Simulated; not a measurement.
## The self-interstitial Hf_i (6-fold void) in HfO2 (P2_1/c) at charge +4

Aim: the structure, spin and electronic states of Hf_i (6-fold void) in HfO2 (P2_1/c) with charge +4. The model is a cell of 96 host atoms with 1 Hf put in.

Main program and level: unnamed code; plane-wave PAW DFT, r2SCAN; relaxation and single points of a defect supercell at fixed charge in a uniform background.

## 1. Starting point

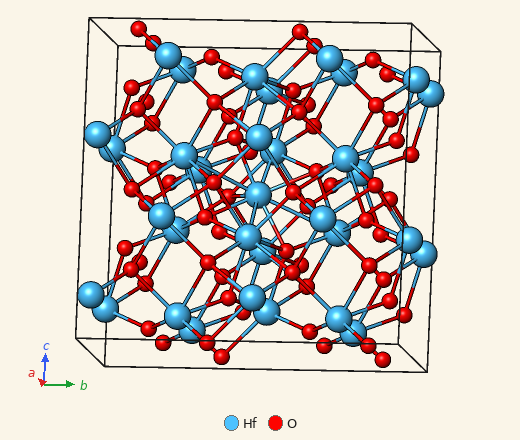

Start, viewed slightly off an axis; hafnium blue, oxygen red. Bonds to atoms that aren't drawn are left out.

The cell holds 97 atoms: 33 Hf and 64 O. Its edges and angles: a = 10.229 Å, b = 10.363 Å, c = 10.593 Å, α = 90.0°, β = 99.5°, γ = 90.0°. It derives from HfO2 (space group P2_1/c). Nearest the centre at fractional (0.460, 0.238, 0.001): Hf97 at 0.00 Å, O57 at 1.99 Å, Hf3 at 1.99 Å, O10 at 2.02 Å, O72 at 2.02 Å, O23 at 2.09 Å, O7 at 2.22 Å, Hf61 at 2.59 Å. The cell carries charge +4.

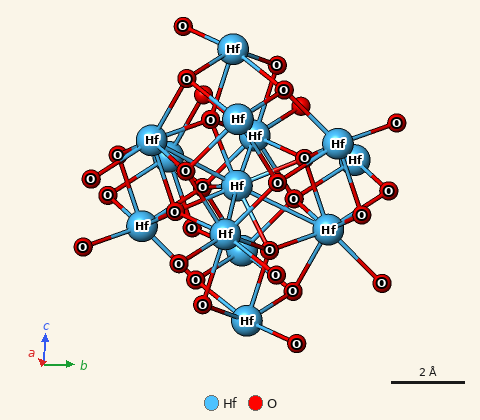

The atoms within 5 Å of the centre.

The host's dielectric constants go in as inputs: principal values (4.69, 5.07, 5.10) for the electrons alone, principal values (14.94, 18.84, 20.97) with the ions, from a response run on this crystal (DFPT, PBEsol) at that run's own cell.

The cell's shortest repeat is 10.2 Å.

## 2. Relaxation, r2SCAN

Each atom starts 0.05 Å or so off its site in a random direction. Forces are taken at one point at (¼, ¼, ¼). The cell holds 4 electrons fewer than the neutral one, with a uniform background that keeps it neutral on the whole.

Contents of qp4.relax/input.yaml:

```yaml
crystal:
  lattice:
    - [5.1147261, 0.0, 0.00439019]
    - [0.0, 5.18131446, 0.0]
    - [-0.87521973, 0.0, 5.22383692]
  atoms:
    - { symbol: Hf, position: [0.27617736, 0.45817268, 0.70826145] }
    - { symbol: Hf, position: [0.72382264, 0.95817268, 0.79173855] }
    - { symbol: Hf, position: [0.72382264, 0.54182732, 0.29173855] }
    - { symbol: Hf, position: [0.27617736, 0.04182732, 0.20826145] }
    - { symbol: O, position: [0.44799702, 0.74237159, 0.97842199] }
    - { symbol: O, position: [0.55200298, 0.24237159, 0.52157801] }
    - { symbol: O, position: [0.55200298, 0.25762841, 0.02157801] }
    - { symbol: O, position: [0.44799702, 0.75762841, 0.47842199] }
    - { symbol: O, position: [0.06994267, 0.3334755, 0.34426316] }
    - { symbol: O, position: [0.93005733, 0.8334755, 0.15573684] }
    - { symbol: O, position: [0.93005733, 0.6665245, 0.65573684] }
    - { symbol: O, position: [0.06994267, 0.1665245, 0.84426316] }
  supercell: [2, 2, 2]
  defects:
    - { interstitial: { symbol: Hf, position: [0.460359, 0.238119, 0.001468] } }
total_charge: 4
basis:
  ecutwfc: 500
  xc_grid: 2
hamiltonian:
  xc: r2scan
  pseudopotentials: { kind: paw, paw: { folder: soft_1 } }
kpoints:
  mp_grid: { grid: [1, 1, 1], shift: [0.25, 0.25, 0.25] }
scf:
  occupations: { method: fixed }
  max_iter: 80
output:
  forces: true
  charged_corrections:
    epsilon: [[5.04, 0.0, 0.14], [0.0, 5.07, 0.0], [0.14, 0.0, 4.75]]
    static_epsilon: [[20.65, 0.0, 1.35], [0.0, 18.84, 0.0], [1.35, 0.0, 15.26]]
relax:
  f_tol: 0.02
  max_steps: 80
  random_displacement: { amplitude: 0.05, seed: 6164 }
checkpoint:
  write: "../qp4.relax.run"
  compress: false
  write_wavefunctions: true
  write_every: 100000
```

Launch:

```sh
$ dft run input.yaml --threads 5 --pin off --max-ram 37683MiB --backend cuda --events-out ev --progress --plain --runs-dir out
```

Numbers of over 12 decimals in the logs are rounded to 6 here.

The program printed:

```text
[... repeated set-up lines and file paths are left out, and long positions are rounded to six places ...]
Engine: dft, x86_64-unknown-linux-gnu
Pseudopotentials: kind: paw
Pseudopotential: Hf, paw, valence charge 26, recommended cutoff 500 eV (meta_gga), soft_1/Hf.paw
Pseudopotential: O, paw, valence charge 6, recommended cutoff 500 eV (meta_gga), soft_1/O.paw
Functional definition: r2SCAN
  parameter k0 = 0.174
  parameter k1 = 0.065
  parameter a1 = 4.9479
  exchange = r2scan_x(k0 = k0, k1 = k1, a1 = a1)
  correlation = r2scan_c
device memory: the entry about to start is reckoned to put 7.3 GiB on a device that reports 78.6 GiB free
GPU FFT provider: cuFFT
GPU libraries: cuBLAS 13.8.2, cuFFT 12.4.0, cuSOLVER 12.3.4
Crystal: 97 atoms, lattice volume = 1107.655 Å³
Basis set: ecut = 500 eV, 28081 PW (Γ), exchange–correlation on 150×160×160 points (8 copies of the dense FFT grid, shifted against one another)
Bands: 743, of which v1, the nominal top of the filled ones, is band 619 counted from 1 (618 counted from 0)
Symmetry: 1 space group operations
k-points: 1
Non-local potential: Hf, projectors of the file, l = 0: 3, l = 1: 2, l = 2: 2, l = 3: 3
Non-local potential: O, projectors of the file, l = 0: 2, l = 1: 2, l = 2: 1
PAW form: soft (Blöchl's): semilocal exchange-correlation on the pseudo side does not see the compensation charge
PAW frozen core: Hf, regenerated for the run's functional (the file was generated under x = pbe(κ = 0.804, μ = 0.219515), c = pbe(β = 0.066725))
PAW frozen core: O, regenerated for the run's functional (the file was generated under x = pbe(κ = 0.804, μ = 0.219515), c = pbe(β = 0.066725))
PAW one-centre angular grid: Hf, 974 points (default); XC on 224 Gauss nodes
PAW one-centre angular grid: O, 302 points (default); XC on 160 Gauss nodes
Initial density: superposition of atomic densities (chi_scale 0.1, normalization cell, long waves kept (reshape's long-wave potential 0.59 eV rms))
Initial wavefunctions: pseudopotential atomic-orbital guess
GPU buffer pool allocated for 480000 grid points (all kernels)
GPU transforms: local potential: pruned to the plane-wave sphere, on 75×75×80; band sums: pruned to the plane-wave sphere, on 75×80×80
Functional: x = r2scan, c = r2scan; τ floored in thin density (d = 2e-4 eV/Å³)
SCF iter   1: F=—  HF=-555891.839113 eV  |F-HF|=—  |Δ(HF+E_count)|=         —  Δρ=1.29e-1  dr2=4.06e2  dr2_τ=1.31e1  ethr=3.10e-3  ⟨swp⟩=4.0  Hψ=2605  notcnv=0  defer=121
preconditioner: auto → Resta (q_TF=auto, 2.779 Å⁻¹)  ε∞=4.6  [insulator: Δε(μ)=0.043 eV  Ē_g=20.186 eV  n_scr=414 (ndim 8)  ℏωp=38.1 eV  f_vac=0.009  ε∞_Penn≈4.6]
SCF iter   2: F=—  HF=-555869.819768 eV  |F-HF|=—  |Δ(HF+E_count)|=    2.20e1  Δρ=7.05e-2  dr2=8.87e1  dr2_τ=1.53e1  ethr=3.10e-3  ⟨swp⟩=4.0  Hψ=1662  notcnv=0  defer=121
SCF iter   3: F=—  HF=-555853.883692 eV  |F-HF|=—  |Δ(HF+E_count)|=    1.59e1  Δρ=4.02e-2  dr2=2.81e1  dr2_τ=8.32e-1  ethr=3.10e-3  ⟨swp⟩=3.0  Hψ=1843  notcnv=0  defer=122
SCF iter   4: F=—  HF=-555850.542681 eV  |F-HF|=—  |Δ(HF+E_count)|=    3.34e0  Δρ=1.66e-2  dr2=2.59e0  dr2_τ=3.85e-1  ethr=2.27e-3  ⟨swp⟩=3.0  Hψ=1697  notcnv=0  defer=122
SCF iter   5: F=—  HF=-555850.272410 eV  |F-HF|=—  |Δ(HF+E_count)|=   2.70e-1  Δρ=2.34e-2  dr2=1.87e1  dr2_τ=6.51e-1  ethr=2.09e-4  ⟨swp⟩=4.0  Hψ=2044  notcnv=0  defer=122
SCF iter   6: F=—  HF=-555849.569720 eV  |F-HF|=—  |Δ(HF+E_count)|=   7.03e-1  Δρ=1.22e-2  dr2=2.37e0  dr2_τ=1.92e-1  ethr=2.09e-4  ⟨swp⟩=3.0  Hψ=1449  notcnv=0  defer=122
SCF iter   7: F=—  HF=-555849.434037 eV  |F-HF|=—  |Δ(HF+E_count)|=   1.36e-1  Δρ=7.79e-3  dr2=1.69e0  dr2_τ=4.57e-2  ethr=1.91e-4  ⟨swp⟩=2.0  Hψ=1253  notcnv=0  defer=122
SCF iter   8: F=—  HF=-555849.282265 eV  |F-HF|=—  |Δ(HF+E_count)|=   1.52e-1  Δρ=4.82e-3  dr2=7.20e-1  dr2_τ=1.97e-2  ethr=1.37e-4  ⟨swp⟩=3.0  Hψ=818  notcnv=0  defer=122
SCF iter   9: F=—  HF=-555849.209866 eV  |F-HF|=—  |Δ(HF+E_count)|=   7.24e-2  Δρ=2.93e-3  dr2=2.82e-1  dr2_τ=7.97e-3  ethr=5.82e-5  ⟨swp⟩=3.0  Hψ=1052  notcnv=0  defer=122
SCF iter  10: F=—  HF=-555849.166770 eV  |F-HF|=—  |Δ(HF+E_count)|=   4.31e-2  Δρ=1.76e-3  dr2=9.80e-2  dr2_τ=2.35e-3  ethr=2.28e-5  ⟨swp⟩=2.0  Hψ=1244  notcnv=0  defer=122
SCF iter  11: F=—  HF=-555849.166740 eV  |F-HF|=—  |Δ(HF+E_count)|=   2.92e-5  Δρ=3.83e-3  dr2=4.01e-1  dr2_τ=1.05e-2  ethr=7.92e-6  ⟨swp⟩=3.0  Hψ=1058  notcnv=0  defer=122  recentre
SCF iter  12: F=—  HF=-555849.169758 eV  |F-HF|=—  |Δ(HF+E_count)|=   3.02e-3  Δρ=1.20e-3  dr2=4.55e-2  dr2_τ=1.19e-3  ethr=7.92e-6  ⟨swp⟩=2.0  Hψ=1054  notcnv=0  defer=122
SCF iter  13: F=—  HF=-555849.152491 eV  |F-HF|=—  |Δ(HF+E_count)|=   1.73e-2  Δρ=4.74e-4  dr2=6.66e-3  dr2_τ=1.53e-4  ethr=3.67e-6  ⟨swp⟩=2.0  Hψ=827  notcnv=0  defer=122
SCF iter  14: F=—  HF=-555849.159661 eV  |F-HF|=—  |Δ(HF+E_count)|=   7.17e-3  Δρ=1.19e-4  dr2=2.89e-4  dr2_τ=1.13e-5  ethr=5.38e-7  ⟨swp⟩=2.0  Hψ=1047  notcnv=0  defer=120
SCF iter  15: F=—  HF=-555849.159650 eV  |F-HF|=—  |Δ(HF+E_count)|=   1.09e-5  Δρ=3.76e-5  dr2=1.29e-5  dr2_τ=1.81e-6  ethr=2.33e-8  ⟨swp⟩=2.0  Hψ=1242  notcnv=0  defer=120
SCF iter  16: F=—  HF=-555849.159652 eV  |F-HF|=—  |Δ(HF+E_count)|=   1.42e-6  Δρ=3.85e-5  dr2=4.38e-5  dr2_τ=1.32e-6  ethr=8.08e-10  ⟨swp⟩=5.0  Hψ=2619  notcnv=0
SCF iter  17: F=-555849.159647 eV  HF=-555849.159650 eV  |F-HF|=2.99e-6  |Δ(HF+E_count)|=   1.58e-6  Δρ=1.23e-5  dr2=3.57e-6  dr2_τ=2.19e-7  ethr=8.08e-10  ⟨swp⟩=3.0  Hψ=2805  notcnv=0
SCF 1 converged in 17 iterations: F = -555849.159647 eV  dr2 = 3.57e-6
  greatest PAW one-centre occupation: 0.999 electrons in one spin orbital (limit 2), on the Hf atom at site 12 (counted from 0), in its partial waves of l = 3
relax step   1: F+E_penalty+E_count = -555849.15964706 eV  Δ(F+E_penalty+E_count) = +0.000e0 eV  max|allowed force component| = 1.926e1 eV/Å  Δτ_max = 0.0000 Å  (17 SCF iters, dr2 threshold 1.00e-5 eV, accepted)
[... the SCF cycles and remarks between the steps are left out from here to the last step ...]
relax step   2: F+E_penalty+E_count = -555857.58382440 eV  Δ(F+E_penalty+E_count) = -8.424e0 eV  max|allowed force component| = 8.152e0 eV/Å  Δτ_max = 0.1949 Å  (7 SCF iters, dr2 threshold 1.00e-4 eV, accepted)
relax step   3: F+E_penalty+E_count = -555862.53833080 eV  Δ(F+E_penalty+E_count) = -4.955e0 eV  max|allowed force component| = 2.205e0 eV/Å  Δτ_max = 0.1948 Å  (8 SCF iters, dr2 threshold 1.00e-4 eV, accepted)
relax step   4: F+E_penalty+E_count = -555863.79693234 eV  Δ(F+E_penalty+E_count) = -1.259e0 eV  max|allowed force component| = 5.632e-1 eV/Å  Δτ_max = 0.2000 Å  (7 SCF iters, dr2 threshold 1.00e-4 eV, accepted)
relax step   5: F+E_penalty+E_count = -555863.96209996 eV  Δ(F+E_penalty+E_count) = -1.652e-1 eV  max|allowed force component| = 1.961e-1 eV/Å  Δτ_max = 0.2000 Å  (7 SCF iters, dr2 threshold 2.07e-5 eV, accepted)
relax step   6: F+E_penalty+E_count = -555863.98967524 eV  Δ(F+E_penalty+E_count) = -2.758e-2 eV  max|allowed force component| = 4.388e-2 eV/Å  Δτ_max = 0.0821 Å  (8 SCF iters, dr2 threshold 2.51e-6 eV, accepted)
relax step   7: F+E_penalty+E_count = -555863.98979548 eV  Δ(F+E_penalty+E_count) = -1.202e-4 eV  max|allowed force component| = 4.429e-2 eV/Å  Δτ_max = 0.0261 Å  (8 SCF iters, accepted)
SCF iter   1: F=—  HF=-555863.975849 eV  |F-HF|=—  |Δ(HF+E_count)|=         —  Δρ=9.76e-4  dr2=6.80e-3  dr2_τ=5.42e-2  ethr=5.62e-6  ⟨swp⟩=5.0  Hψ=1739  notcnv=0  defer=122
SCF iter   2: F=—  HF=-555863.983480 eV  |F-HF|=—  |Δ(HF+E_count)|=   7.63e-3  Δρ=4.67e-4  dr2=1.31e-3  dr2_τ=1.25e-4  ethr=5.49e-7  ⟨swp⟩=3.0  Hψ=1448  notcnv=0  defer=122
SCF iter   3: F=—  HF=-555863.990310 eV  |F-HF|=—  |Δ(HF+E_count)|=   6.83e-3  Δρ=1.44e-4  dr2=1.00e-4  dr2_τ=1.10e-5  ethr=1.05e-7  ⟨swp⟩=2.0  Hψ=1245  notcnv=0  defer=122
SCF iter   4: F=—  HF=-555863.990938 eV  |F-HF|=—  |Δ(HF+E_count)|=   6.28e-4  Δρ=5.69e-5  dr2=2.59e-5  dr2_τ=3.86e-6  ethr=8.11e-9  ⟨swp⟩=2.0  Hψ=1245  notcnv=0  defer=119
SCF iter   5: F=—  HF=-555863.990926 eV  |F-HF|=—  |Δ(HF+E_count)|=   1.13e-5  Δρ=1.52e-5  dr2=1.82e-6  dr2_τ=3.66e-7  ethr=2.09e-9  ⟨swp⟩=2.0  Hψ=1243  notcnv=0  defer=119
SCF iter   6: F=—  HF=-555863.990925 eV  |F-HF|=—  |Δ(HF+E_count)|=   9.77e-7  Δρ=9.30e-6  dr2=6.16e-7  dr2_τ=4.78e-8  ethr=1.47e-10  ⟨swp⟩=3.0  Hψ=1252  notcnv=0  defer=119
SCF iter   7: F=—  HF=-555863.990926 eV  |F-HF|=—  |Δ(HF+E_count)|=   2.44e-7  Δρ=5.21e-6  dr2=2.02e-7  dr2_τ=3.21e-8  ethr=4.98e-11  ⟨swp⟩=2.0  Hψ=1243  notcnv=0  defer=119
SCF iter   8: F=-555863.990926 eV  HF=-555863.990926 eV  |F-HF|=3.96e-9  |Δ(HF+E_count)|=   2.56e-9  Δρ=1.24e-6  dr2=1.05e-8  dr2_τ=1.26e-9  ethr=8.08e-12  ⟨swp⟩=5.0  Hψ=2592  notcnv=0
SCF 8 converged in 8 iterations: F = -555863.990926 eV  dr2 = 1.05e-8
relax step   8: F+E_penalty+E_count = -555863.99092565 eV  Δ(F+E_penalty+E_count) = -1.130e-3 eV  max|allowed force component| = 1.285e-2 eV/Å  Δτ_max = 0.0181 Å  (8 SCF iters, accepted)
NSCF: frozen V_eff on 1 k-points
the band table was solved once a step of the walk had ended and its energy, with any forces and stress, was formed, with the checks that follow a solve (3112 applications of the Hamiltonian). They found nothing against the state; [...]
iter 1 solved again at ethr=1.00e-12 eV; its pass at ethr=3.10e-3 eV (dr2=1.06e-8 eV) is discarded
SCF iter   1: F=—  HF=-555863.990926 eV  |F-HF|=—  |Δ(HF+E_count)|=         —  Δρ=1.24e-6  dr2=1.05e-8  dr2_τ=1.26e-9  ethr=1.00e-12  ⟨swp⟩=2.0  Hψ=2682  notcnv=0
SCF iter   2: F=-555863.990926 eV  HF=-555863.990926 eV  |F-HF|=1.16e-9  |Δ(HF+E_count)|=   4.54e-9  Δρ=7.62e-7  dr2=4.36e-9  dr2_τ=3.28e-10  ethr=1.00e-12  ⟨swp⟩=3.0  Hψ=1848  notcnv=0
SCF 9 converged in 2 iterations: F = -555863.990926 eV  dr2 = 4.36e-9
NSCF: frozen V_eff on 1 k-points
the band table was solved once a step of the walk had ended and its energy, with any forces and stress, was formed, with the checks that follow a solve (2297 applications of the Hamiltonian). They found nothing against the state; [...]
SCF converged after 2 iterations
Free energy (F): -555863.990926 eV
Harris-Foulkes:  -555863.990926 eV  (|F-HF|=1.16e-9)
Internal energy: -555863.990926 eV  (E = F + TS)
E sigma→0 (E₀):  -555863.990926 eV
Fermi energy:    12.857956 eV
--- Per-component energies (eV) ---
  E_band       = -1902.586309
  E_kinetic    = 24224.652527
  E_local      = -242102.186145  (includes V_loc(G=0)·N_el)
  E_nonlocal   = 5322.837070
  E_hartree    = 115341.535560
  E_xc         = -12852.467426
  E_vxc        = -15781.583910  (∫ρ·V_xc dr)
  E_paw        = -265416.425414  (= ΣΔE_a)
  E_vpaw       = -5120.424438  (= ΣTr[D̂ρ^β])
  E_aug_tail   = 0.020190  (compensation charges beyond the density's cutoff)
  E_vtau       = 871.028535  (kinetic-family band-sum trace: ∫τ·v_τ [+ j·A + Jᵃ·Aᵃ] dr)
  E_ewald      = -180390.524341
  E_core_change = 8.567054  (= ΣΔE_core)
  E_smearing   = -0.000000  (= −TS)
  E_closure    = -0.000000  (closes the sum)
  E_deformation_potential = 90.819473  (in the stress; not in F)
  Σ components = -555863.990926   (vs F -555863.990926, Δ=0.00e0)
--- Forces (eV/Å), atoms counted from 1 ---
  atom   1  Hf     0.00196824    -0.00189650    -0.00084415
  atom   2  Hf    -0.00417955     0.00122228     0.00452266
  atom   3  Hf    -0.00412955    -0.00163974    -0.00813552
  [... 3 atoms left out ...]
  atom   7  O      0.00043557     0.00099427     0.00367937
  [... 2 atoms left out ...]
  atom  10  O      0.00135631    -0.00384271    -0.00171611
  [... 3 atoms left out ...]
  atom  14  Hf    -0.00390452     0.00643116     0.00352673
  [... 2 atoms left out ...]
  atom  17  O      0.00365068     0.00134711     0.00748292
  [... 5 atoms left out ...]
  atom  23  O      0.00097117    -0.00444232     0.00476605
  [... 33 atoms left out ...]
  atom  57  O      0.00483907    -0.00190262     0.00075341
  [... 3 atoms left out ...]
  atom  61  Hf    -0.00126973    -0.00211123    -0.00022879
  [... 10 atoms left out ...]
  atom  72  O     -0.00055717    -0.00245170     0.00269133
  [... 24 atoms left out ...]
  atom  97  Hf     0.00270364     0.00865391     0.00748757
  max |Σ_I F_I| component: 1.36e-3 eV/Å
--- Charged-cell corrections in eV (Makov–Payne, q = +4.000 e, ε = [[20.650, 0.000, 1.350], [0.000, 18.840, 0.000], [1.350, 0.000, 15.260]]) ---
  F (periodic)     = -555863.990926  (uncorrected; the corrections below are reported, never added to it)
  E_corr1          = +1.736214  (monopole, q²α_M/2ε̄L, of the cell on which ε is isotropic)
  F Makov-Payne    = -555862.254712  (F + E_corr1; no measured alignment; for a localised charge, not one spread in a band: unchecked)
  no potential alignment in this run, which stands beside a crystal: run the host's input off dft write-host-input, and read the two finished runs by dft place-levels (neither reads a slab, a wire or a sheet, whose cell leaves a vacuum)
--- Band table (eV) ---
  k-point 0: bands = ["-49.2867", "-49.1738", "-49.1290", "-49.0741", [... 735 left out ...] "22.2574", "22.2865", "22.3379", "22.3549"]
--- Relaxed structure (8 steps of the walk, 8 accepted, 0 SCFs on fresh bases) ---
  F+E_penalty+E_count = -555863.99092565 eV   max|allowed force component| = 1.285e-2 eV/Å
  atoms:
    - { symbol: Hf, position: [0.126398, 0.229182, 0.367738] }
    - { symbol: Hf, position: [0.358868, 0.487624, 0.405208] }
    - { symbol: Hf, position: [0.340165, 0.273106, 0.187992] }
    [... 3 atoms left out ...]
    - { symbol: O, position: [0.284640, 0.124568, 0.030945] }
    [... 2 atoms left out ...]
    - { symbol: O, position: [0.466609, 0.401607, 0.071002] }
    [... 3 atoms left out ...]
    - { symbol: Hf, position: [0.356000, 0.498468, 0.893109] }
    [... 2 atoms left out ...]
    - { symbol: O, position: [0.235978, 0.360507, 0.992697] }
    [... 5 atoms left out ...]
    - { symbol: O, position: [0.478454, 0.337853, 0.828896] }
    [... 33 atoms left out ...]
    - { symbol: O, position: [0.528274, 0.171676, 0.156589] }
    [... 3 atoms left out ...]
    - { symbol: Hf, position: [0.667495, 0.229814, 0.837434] }
    [... 10 atoms left out ...]
    - { symbol: O, position: [0.542297, 0.085983, 0.919998] }
    [... 24 atoms left out ...]
    - { symbol: Hf, position: [0.434946, 0.228821, -0.029356] }
```

The job ended after 17 s (1 × NVIDIA H100 80GB HBM3 with 5 threads of AMD EPYC 7R13 (Zen 3), shared host; peak memory 2.7 GiB).

Relaxation path:

```csv
step,energy less that of the first step (eV),largest force component (eV/Å)
1,0.0000,19.2630
2,-8.4242,8.1523
3,-13.3787,2.2053
4,-14.6373,0.5632
5,-14.8025,0.1961
6,-14.8300,0.0439
7,-14.8301,0.0443
8,-14.8313,0.0129
```

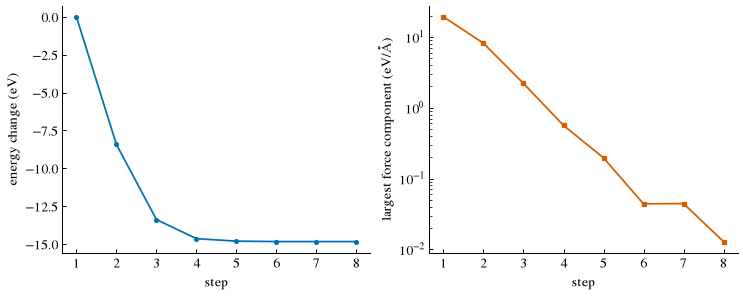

Energy and largest force along the relaxation.

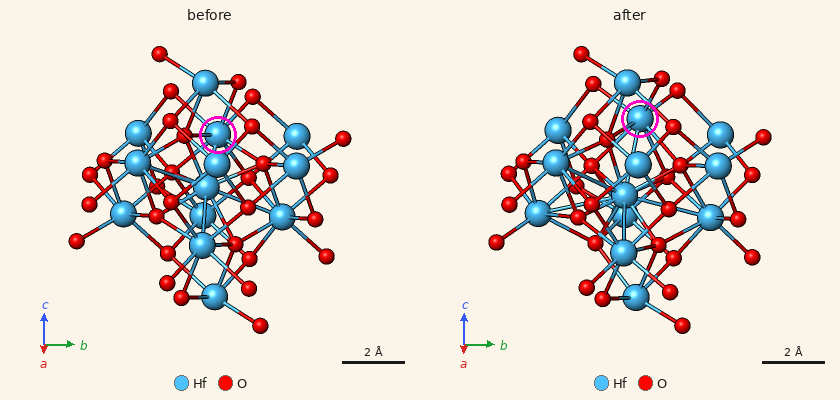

Before and after: the atoms that start within 5 Å of the centre. Hf3, which moves most, is ringed if it is among them.

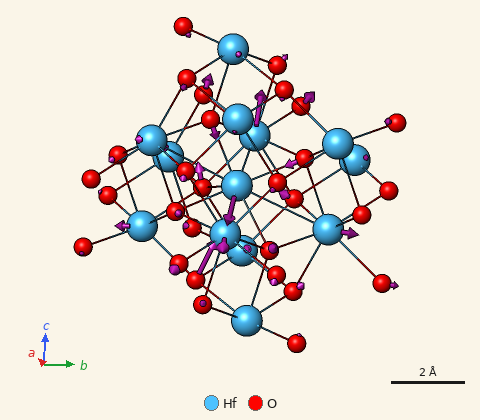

Displacements in the relaxation from the typed sites near the centre, exaggerated, the mean shift taken out; the longest in the cell stands for 0.53 Å.

The atoms that moved most (Å, from the sites as typed, ahead of the random displacement, the mean shift of all atoms taken out):

```csv
atom,dx,dy,dz,length
Hf3,-0.297,0.027,0.440,0.532
O18,0.202,0.213,0.395,0.492
Hf97,-0.207,-0.092,-0.322,0.393
Hf61,0.330,0.012,-0.174,0.373
O8,-0.148,0.098,0.135,0.223
O7,0.053,-0.040,0.211,0.221
Hf14,-0.056,0.205,-0.028,0.215
O6,-0.089,0.045,0.182,0.208
```

The largest force component ends at 0.0129 eV/Å, within the tolerance of 0.02 eV/Å. The energy fell by 14.83 eV, counted from the randomly displaced start.

Neighbours of Hf97 at the end:

```csv
atom,distance (Å)
O72,1.969
O23,1.987
O7,2.064
O10,2.080
O57,2.127
O18,2.275
O17,2.493
Hf3,2.681
```

(Part 1 of 2 ends here.)

[Logs are printed without paths, hosts, clocks, repeated set-up lines and the standing remarks that a program may print on its own settings, such as how far it seeks lower states.]

[Hosts, paths, dates, database ids (printed as entryN), source tags and the programs' standing remarks are cut or masked in the printed files.]

[A defect's name tells the site on which it was built; relaxed atoms can leave that site.]

[For some hosts the program warned that the k-mesh of the response run may be too coarse for force constants and the static dielectric constant; such warnings are not shown here.]
